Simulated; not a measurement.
**C: geometry relaxation (part 1 of 3)**

The run: geometry relaxation of C (Cmme, 4 atoms in the cell). Method and program: DFT LDA, scalar-relativistic, plane waves, PAW, no spin polarisation.

The structure derives from a Materials Project entry. It belongs to a series of runs on one base structure; here: relaxed kmesh: [6, 6, 2] Gamma-centred.

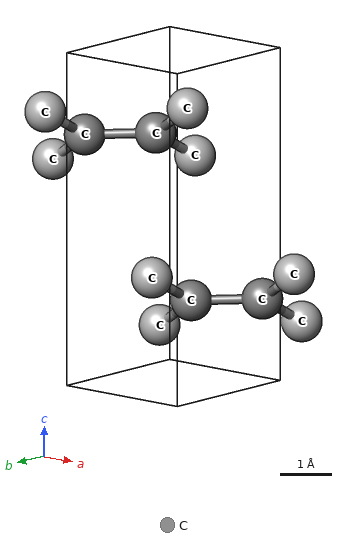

Figure 1. The input geometry (ball-and-stick view of the cell of the calculation, seen at an oblique angle; neighbours outside the cell are drawn fainter). An atom can appear more than once, as a periodic image. Near neighbours in the periodic cell (some may lie outside the picture): C has 3 C at 1.42 Å.

## Input
```yaml
crystal:
  lattice:
    - [1.22804797, -2.12706182, 0.0]
    - [1.22804797, 2.12706182, 0.0]
    - [0.0, 0.0, 7.17326776]
  atoms:
    - { symbol: C, position: [0.08337946, 0.91662054, 0.7531376] }
    - { symbol: C, position: [0.58337946, 0.41662054, 0.2468624] }
    - { symbol: C, position: [0.91662054, 0.08337946, 0.2468624] }
    - { symbol: C, position: [0.41662054, 0.58337946, 0.7531376] }
basis:
  ecutwfc: 420
kpoints:
  mp_grid: { grid: [6, 6, 2] }
hamiltonian:
  xc: lda
scf:
  occupations: { method: gaussian, width: 0.1 }
output:
  forces: true
  stress: true
  eigenvalues: true
relax:
  adjacent_minimum: "off"
  f_tol: 0.01
  max_steps: 60
  cell: { stress_tol: 0.05 }
```

Run on 1 thread of Oxide Virtual Turin-like (Zen 5), 32 GiB of memory available, shared host.

Launched with:
```bash
dft run input.yaml --threads 1 --pin off --max-ram 2560MiB --backend cpu --events-out ev --progress --plain --runs-dir out
```

## Log
```
Engine: dft, x86_64-unknown-linux-gnu
Pseudopotentials: kind: paw
Pseudopotential: C, paw, valence charge 4, recommended cutoff 420 eV (normal), C.paw
Functional definition: SPW92
  exchange = slater_x
  correlation = pw_c
Crystal: 4 atoms, lattice volume = 37.475 Å³
Basis set: ecut = 420 eV, 713 PW (Γ)
Bands: 12, of which v1, the nominal top of the filled ones, is band 8 counted from 1 (7 counted from 0)
Symmetry: 8 space group operations
Space group: Cmme (ITA 67), of the structure as read, at distance tolerance 3.3e-5 Å
k-points: 26 of 72
Non-local potential: C, projectors of the file, l = 0: 2, l = 1: 2, l = 2: 1
PAW form: soft (Blöchl's): semilocal exchange-correlation on the pseudo side does not see the compensation charge
PAW frozen core: C, regenerated for the run's functional, and the local potential with it (the file was generated under x = pbe(κ = 0.804, μ = 0.2195149727645171), c = pbe(β = 0.06672455060314922))
PAW one-centre angular grid: C, 110 points (default); XC on 64 Gauss nodes
Initial density: superposition of atomic densities (neutral atoms: chi_scale 0, normalization atom), corrected by the library's trained network
Initial wavefunctions: pseudopotential atomic-orbital guess
Functional: x = slater, c = lda
SCF iter   1: F=—  HF=-971.833594 eV  |F-HF|=—  |Δ(HF+E_count)|=         —  Δρ=6.20e-3  dr2=4.81e-3  ethr=1.77e-3  ⟨swp⟩=5.0  Hψ=1716  notcnv=0
preconditioner: auto → LDOS  [metal: Δε(μ)=0.024 eV  Ē_g=15.488 eV  σ=0.100 eV  W_gap=0.14  n_scr=4 (ndim 8)  ℏωp=24.3 eV  f_vac=0.055  D(μ)=1.23/eV (n_scr^D=4)  β→1.0]
SCF iter   2: F=—  HF=-971.832504 eV  |F-HF|=—  |Δ(HF+E_count)|=   1.09e-3  Δρ=7.93e-4  dr2=2.58e-4  ethr=3.01e-5  ⟨swp⟩=2.3  Hψ=743  notcnv=0
SCF iter   3: F=—  HF=-971.832393 eV  |F-HF|=—  |Δ(HF+E_count)|=   1.11e-4  Δρ=2.02e-4  dr2=9.52e-6  ethr=1.61e-6  ⟨swp⟩=2.2  Hψ=520  notcnv=0
SCF iter   4: F=—  HF=-971.832392 eV  |F-HF|=—  |Δ(HF+E_count)|=   7.66e-7  Δρ=3.96e-5  dr2=7.61e-7  ethr=5.95e-8  ⟨swp⟩=2.0  Hψ=390  notcnv=0
iter 5 did not close the SCF: its close was put off for the readings that it lacked (scf_convergence_deferred on its scf_iter line)
SCF iter   5: F=-971.832392 eV  HF=-971.832392 eV  |F-HF|=6.17e-8  |Δ(HF+E_count)|=   2.10e-7  Δρ=1.10e-5  dr2=7.77e-8  ethr=4.75e-9  ⟨swp⟩=2.7  Hψ=508  notcnv=0
SCF iter   6: F=-971.832392 eV  HF=-971.832392 eV  |F-HF|=2.16e-10  |Δ(HF+E_count)|=   2.28e-8  Δρ=1.65e-6  dr2=7.47e-10  ethr=4.86e-10  ⟨swp⟩=2.8  Hψ=1203  notcnv=0
SCF 1 converged in 6 iterations: F = -971.832392 eV  dr2 = 7.47e-10
  greatest PAW one-centre occupation: 0.667 electrons in one spin orbital (limit 2), on the C atom at site 3 (counted from 0), in its partial waves of l = 0
relax step   1: F+E_penalty+E_count = -971.83239182 eV  Δ(F+E_penalty+E_count) = +0.000e0 eV  max|allowed force component| = 2.757e-2 eV/Å  Δτ_max = 0.0000 Å  P = -3.701 GPa  Ω = 37.475 Å³  (6 SCF iters, dr2 threshold 1.00e-7 eV, accepted)
Crystal: 4 atoms, lattice volume = 35.910 Å³
Basis set: ecut = 420 eV, 689 PW (Γ)
Initial density: handed on by an earlier stage of this run
Initial wavefunctions: those handed on with the density
iter 1 solved again at ethr=1.43e-3 eV; its pass at ethr=3.10e-3 eV (dr2=2.29e-1 eV) is discarded
SCF iter   1: F=—  HF=-971.933929 eV  |F-HF|=—  |Δ(HF+E_count)|=         —  Δρ=2.87e-2  dr2=2.30e-1  ethr=1.43e-3  ⟨swp⟩=1.0  Hψ=2594  notcnv=0
preconditioner: auto → LDOS  [insulator: Δε(μ)=0.131 eV  Ē_g=15.685 eV  σ=0.100 eV  W_gap=0.64  n_scr=4 (ndim 8)  ℏωp=24.8 eV  f_vac=0.039  D(μ)=0.44/eV (n_scr^D=2)  ε∞_Penn≈3.5  β→1.0]
SCF iter   2: F=—  HF=-971.924380 eV  |F-HF|=—  |Δ(HF+E_count)|=   9.55e-3  Δρ=1.50e-2  dr2=2.25e-1  ethr=1.43e-3  ⟨swp⟩=3.0  Hψ=755  notcnv=0
SCF iter   3: F=—  HF=-971.857407 eV  |F-HF|=—  |Δ(HF+E_count)|=   6.70e-2  Δρ=1.90e-3  dr2=6.41e-4  ethr=1.41e-3  ⟨swp⟩=2.4  Hψ=696  notcnv=0
SCF iter   4: F=—  HF=-971.857331 eV  |F-HF|=—  |Δ(HF+E_count)|=   7.61e-5  Δρ=2.15e-4  dr2=9.97e-6  ethr=4.00e-6  ⟨swp⟩=2.3  Hψ=519  notcnv=0
SCF iter   5: F=—  HF=-971.857327 eV  |F-HF|=—  |Δ(HF+E_count)|=   4.19e-6  Δρ=3.83e-5  dr2=1.99e-7  ethr=2.50e-9  ⟨swp⟩=7.5  Hψ=1854  notcnv=0
SCF iter   6: F=-971.857327 eV  HF=-971.857327 eV  |F-HF|=3.37e-10  |Δ(HF+E_count)|=   1.43e-7  Δρ=3.45e-6  dr2=2.28e-9  ethr=1.25e-9  ⟨swp⟩=2.8  Hψ=996  notcnv=0
SCF 2 converged in 6 iterations: F = -971.857327 eV  dr2 = 2.28e-9
  greatest PAW one-centre occupation: 0.669 electrons in one spin orbital (limit 2), on the C atom at site 3 (counted from 0), in its partial waves of l = 0
relax step   2: F+E_penalty+E_count = -971.85732717 eV  Δ(F+E_penalty+E_count) = -2.494e-2 eV  max|allowed force component| = 2.432e-2 eV/Å  Δτ_max = 0.0730 Å  P = -1.247 GPa  Ω = 35.910 Å³  energy of the carried Pulay correction = +6.977e-3 eV  (6 SCF iters, dr2 threshold 4.00e-7 eV, accepted)
Crystal: 4 atoms, lattice volume = 34.907 Å³
Basis set: ecut = 420 eV, 653 PW (Γ)
iter 1 solved again at ethr=4.77e-4 eV; its pass at ethr=3.10e-3 eV (dr2=7.63e-2 eV) is discarded
SCF iter   1: F=—  HF=-971.886649 eV  |F-HF|=—  |Δ(HF+E_count)|=         —  Δρ=1.68e-2  dr2=7.77e-2  ethr=4.77e-4  ⟨swp⟩=1.0  Hψ=2500  notcnv=0
preconditioner: auto → LDOS  [insulator: Δε(μ)=0.211 eV  Ē_g=15.740 eV  σ=0.100 eV  W_gap=0.86  n_scr=4 (ndim 8)  ℏωp=25.1 eV  f_vac=0.040  D(μ)=0.21/eV (n_scr^D=2)  ε∞_Penn≈3.6  β→1.0]
SCF iter   2: F=—  HF=-971.890434 eV  |F-HF|=—  |Δ(HF+E_count)|=   3.79e-3  Δρ=9.50e-3  dr2=9.96e-2  ethr=4.77e-4  ⟨swp⟩=2.5  Hψ=652  notcnv=0
SCF iter   3: F=—  HF=-971.861089 eV  |F-HF|=—  |Δ(HF+E_count)|=   2.93e-2  Δρ=1.41e-3  dr2=7.77e-4  ethr=4.77e-4  ⟨swp⟩=2.2  Hψ=555  notcnv=0
SCF iter   4: F=—  HF=-971.860901 eV  |F-HF|=—  |Δ(HF+E_count)|=   1.88e-4  Δρ=1.89e-4  dr2=6.14e-6  ethr=4.86e-6  ⟨swp⟩=2.1  Hψ=513  notcnv=0
SCF iter   5: F=—  HF=-971.860899 eV  |F-HF|=—  |Δ(HF+E_count)|=   1.55e-6  Δρ=2.69e-5  dr2=1.29e-7  ethr=2.50e-9  ⟨swp⟩=7.2  Hψ=1791  notcnv=0
SCF iter   6: F=-971.860899 eV  HF=-971.860899 eV  |F-HF|=1.38e-9  |Δ(HF+E_count)|=   1.27e-8  Δρ=1.88e-6  dr2=1.88e-9  ethr=8.08e-10  ⟨swp⟩=2.3  Hψ=1023  notcnv=0
SCF 3 converged in 6 iterations: F = -971.860899 eV  dr2 = 1.88e-9
  greatest PAW one-centre occupation: 0.670 electrons in one spin orbital (limit 2), on the C atom at site 3 (counted from 0), in its partial waves of l = 0
relax step   3: F+E_penalty+E_count = -971.86089915 eV  Δ(F+E_penalty+E_count) = -3.572e-3 eV  max|allowed force component| = 3.409e-2 eV/Å  Δτ_max = 0.0420 Å  P = +0.226 GPa  Ω = 34.907 Å³  energy of the carried Pulay correction = +1.161e-2 eV  (6 SCF iters, dr2 threshold 4.00e-7 eV, rejected (line search))
Crystal: 4 atoms, lattice volume = 35.371 Å³
Basis set: ecut = 420 eV, 665 PW (Γ)
iter 1 solved again at ethr=5.69e-4 eV; its pass at ethr=3.10e-3 eV (dr2=9.11e-2 eV) is discarded
SCF iter   1: F=—  HF=-971.890393 eV  |F-HF|=—  |Δ(HF+E_count)|=         —  Δρ=1.81e-2  dr2=9.15e-2  ethr=5.69e-4  ⟨swp⟩=1.0  Hψ=2502  notcnv=0
preconditioner: auto → LDOS  [insulator: Δε(μ)=0.124 eV  Ē_g=15.650 eV  σ=0.100 eV  W_gap=0.62  n_scr=4 (ndim 8)  ℏωp=25.0 eV  f_vac=0.025  D(μ)=0.46/eV (n_scr^D=2)  ε∞_Penn≈3.5  β→1.0]
SCF iter   2: F=—  HF=-971.889824 eV  |F-HF|=—  |Δ(HF+E_count)|=   5.69e-4  Δρ=9.86e-3  dr2=9.53e-2  ethr=5.69e-4  ⟨swp⟩=2.7  Hψ=659  notcnv=0
SCF iter   3: F=—  HF=-971.861758 eV  |F-HF|=—  |Δ(HF+E_count)|=   2.81e-2  Δρ=1.17e-3  dr2=2.60e-4  ethr=5.69e-4  ⟨swp⟩=2.0  Hψ=520  notcnv=0
SCF iter   4: F=—  HF=-971.861723 eV  |F-HF|=—  |Δ(HF+E_count)|=   3.47e-5  Δρ=1.25e-4  dr2=2.77e-6  ethr=1.62e-6  ⟨swp⟩=2.4  Hψ=534  notcnv=0
SCF iter   5: F=—  HF=-971.861722 eV  |F-HF|=—  |Δ(HF+E_count)|=   6.08e-7  Δρ=9.35e-6  dr2=1.45e-8  ethr=1.73e-8  ⟨swp⟩=2.3  Hψ=485  notcnv=0
SCF iter   6: F=—  HF=-971.861725 eV  |F-HF|=—  |Δ(HF+E_count)|=   2.86e-6  Δρ=2.12e-6  dr2=9.08e-10  ethr=9.04e-11  ⟨swp⟩=2.4  Hψ=514  notcnv=0
SCF iter   7: F=-971.861725 eV  HF=-971.861725 eV  |F-HF|=9.09e-13  |Δ(HF+E_count)|=  4.21e-11  Δρ=2.15e-7  dr2=7.95e-12  ethr=1.00e-12  ⟨swp⟩=3.6  Hψ=1361  notcnv=0
SCF 4 converged in 7 iterations: F = -971.861725 eV  dr2 = 7.95e-12
  greatest PAW one-centre occupation: 0.670 electrons in one spin orbital (limit 2), on the C atom at site 2 (counted from 0), in its partial waves of l = 0
relax step   4: F+E_penalty+E_count = -971.86172514 eV  Δ(F+E_penalty+E_count) = -4.398e-3 eV  max|allowed force component| = 6.714e-3 eV/Å  Δτ_max = 0.0040 Å  P = -0.024 GPa  Ω = 35.371 Å³  energy of the carried Pulay correction = +9.448e-3 eV  (7 SCF iters, accepted)
Crystal: 4 atoms, lattice volume = 34.846 Å³
iter 1 solved again at ethr=1.03e-4 eV; its pass at ethr=3.10e-3 eV (dr2=1.65e-2 eV) is discarded
SCF iter   1: F=—  HF=-971.870315 eV  |F-HF|=—  |Δ(HF+E_count)|=         —  Δρ=7.74e-3  dr2=1.66e-2  ethr=1.03e-4  ⟨swp⟩=1.2  Hψ=2415  notcnv=0
preconditioner: auto → none  [insulator: Δε(μ)=0.106 eV  Ē_g=15.713 eV  σ=0.100 eV  W_gap=0.55  n_scr=4 (ndim 8)  ℏωp=25.2 eV  f_vac=0.007  D(μ)=0.54/eV (n_scr^D=2)  ε∞_Penn≈3.6]
SCF iter   2: F=—  HF=-971.865958 eV  |F-HF|=—  |Δ(HF+E_count)|=   4.36e-3  Δρ=2.65e-3  dr2=4.19e-3  ethr=1.03e-4  ⟨swp⟩=2.2  Hψ=483  notcnv=0
SCF iter   3: F=—  HF=-971.864900 eV  |F-HF|=—  |Δ(HF+E_count)|=   1.06e-3  Δρ=1.74e-3  dr2=5.22e-4  ethr=2.62e-5  ⟨swp⟩=2.0  Hψ=415  notcnv=0
SCF iter   4: F=—  HF=-971.864772 eV  |F-HF|=—  |Δ(HF+E_count)|=   1.28e-4  Δρ=6.29e-4  dr2=6.02e-5  ethr=3.26e-6  ⟨swp⟩=2.0  Hψ=428  notcnv=0
SCF iter   5: F=—  HF=-971.864763 eV  |F-HF|=—  |Δ(HF+E_count)|=   9.40e-6  Δρ=1.08e-4  dr2=1.58e-6  ethr=3.77e-7  ⟨swp⟩=2.2  Hψ=484  notcnv=0
SCF iter   6: F=-971.864762 eV  HF=-971.864762 eV  |F-HF|=7.57e-9  |Δ(HF+E_count)|=   2.63e-7  Δρ=9.45e-6  dr2=1.50e-8  ethr=2.13e-9  ⟨swp⟩=5.5  Hψ=1569  notcnv=0
SCF 5 converged in 6 iterations: F = -971.864762 eV  dr2 = 1.50e-8
relax step   5: F+E_penalty+E_count = -971.86476241 eV  Δ(F+E_penalty+E_count) = -3.037e-3 eV  max|allowed force component| = 5.555e-3 eV/Å  Δτ_max = 0.0192 Å  P = +0.170 GPa  Ω = 34.846 Å³  energy of the carried Pulay correction = +1.189e-2 eV  (6 SCF iters, dr2 threshold 3.41e-7 eV, accepted)
Crystal: 4 atoms, lattice volume = 34.894 Å³
iter 1 solved again at ethr=4.55e-6 eV; its pass at ethr=3.10e-3 eV (dr2=7.28e-4 eV) is discarded
SCF iter   1: F=—  HF=-971.864801 eV  |F-HF|=—  |Δ(HF+E_count)|=         —  Δρ=1.64e-3  dr2=7.36e-4  ethr=4.55e-6  ⟨swp⟩=1.0  Hψ=2157  notcnv=0
preconditioner: auto → LDOS  [insulator: Δε(μ)=0.114 eV  Ē_g=15.688 eV  σ=0.100 eV  W_gap=0.58  n_scr=4 (ndim 8)  ℏωp=25.1 eV  f_vac=0.017  D(μ)=0.50/eV (n_scr^D=2)  ε∞_Penn≈3.6  β→1.0]
SCF iter   2: F=—  HF=-971.864759 eV  |F-HF|=—  |Δ(HF+E_count)|=   4.20e-5  Δρ=8.59e-4  dr2=6.72e-4  ethr=4.55e-6  ⟨swp⟩=2.2  Hψ=507  notcnv=0
SCF iter   3: F=—  HF=-971.864563 eV  |F-HF|=—  |Δ(HF+E_count)|=   1.96e-4  Δρ=1.02e-4  dr2=2.00e-6  ethr=4.20e-6  ⟨swp⟩=2.0  Hψ=416  notcnv=0
SCF iter   4: F=—  HF=-971.864562 eV  |F-HF|=—  |Δ(HF+E_count)|=   2.61e-7  Δρ=1.03e-5  dr2=1.43e-8  ethr=1.09e-9  ⟨swp⟩=6.8  Hψ=1767  notcnv=0
SCF iter   5: F=-971.864562 eV  HF=-971.864562 eV  |F-HF|=1.15e-10  |Δ(HF+E_count)|=  6.23e-10  Δρ=1.18e-6  dr2=1.63e-10  ethr=8.91e-11  ⟨swp⟩=1.9  Hψ=1017  notcnv=0
SCF 6 converged in 5 iterations: F = -971.864562 eV  dr2 = 1.63e-10
relax step   6: F+E_penalty+E_count = -971.86456234 eV  Δ(F+E_penalty+E_count) = +2.001e-4 eV  max|allowed force component| = 1.651e-3 eV/Å  Δτ_max = 0.0042 Å  P = +0.018 GPa  Ω = 34.894 Å³  energy of the carried Pulay correction = +1.167e-2 eV  (5 SCF iters, dr2 threshold 1.74e-7 eV, accepted)
Initial wavefunctions: pseudopotential atomic-orbital guess (no wavefunctions were taken with the density)
iter 1 solved again at ethr=2.32e-7 eV; its pass at ethr=3.10e-3 eV (dr2=3.71e-5 eV) is discarded
SCF iter   1: F=—  HF=-971.857001 eV  |F-HF|=—  |Δ(HF+E_count)|=         —  Δρ=4.16e-4  dr2=8.05e-6  ethr=2.32e-7  ⟨swp⟩=3.3  Hψ=2543  notcnv=0
preconditioner: auto → LDOS  [insulator: Δε(μ)=0.114 eV  Ē_g=15.691 eV  σ=0.100 eV  W_gap=0.58  n_scr=4 (ndim 8)  ℏωp=25.1 eV  f_vac=0.013  D(μ)=0.50/eV (n_scr^D=2)  ε∞_Penn≈3.6  β→1.0]
SCF iter   2: F=—  HF=-971.857008 eV  |F-HF|=—  |Δ(HF+E_count)|=   7.04e-6  Δρ=3.62e-5  dr2=3.15e-7  ethr=5.03e-8  ⟨swp⟩=2.8  Hψ=527  notcnv=0
SCF iter   3: F=—  HF=-971.857008 eV  |F-HF|=—  |Δ(HF+E_count)|=   5.04e-8  Δρ=6.52e-6  dr2=1.02e-8  ethr=1.97e-9  ⟨swp⟩=2.0  Hψ=509  notcnv=0
SCF iter   4: F=—  HF=-971.857008 eV  |F-HF|=—  |Δ(HF+E_count)|=   4.54e-9  Δρ=6.55e-7  dr2=9.21e-11  ethr=6.36e-11  ⟨swp⟩=2.2  Hψ=529  notcnv=0
SCF iter   5: F=-971.857008 eV  HF=-971.857008 eV  |F-HF|=9.32e-12  |Δ(HF+E_count)|=  3.48e-11  Δρ=1.15e-7  dr2=1.08e-11  ethr=1.00e-12  ⟨swp⟩=5.1  Hψ=1186  notcnv=0
SCF 7 converged in 5 iterations: F = -971.857008 eV  dr2 = 1.08e-11
```

Time and hardware: the LDA cell relaxation behind this (4 atoms in its input) took 11 s (wall time) on one thread of virtual AMD Turin (Zen 5). The machine was shared, and the program was a development build.
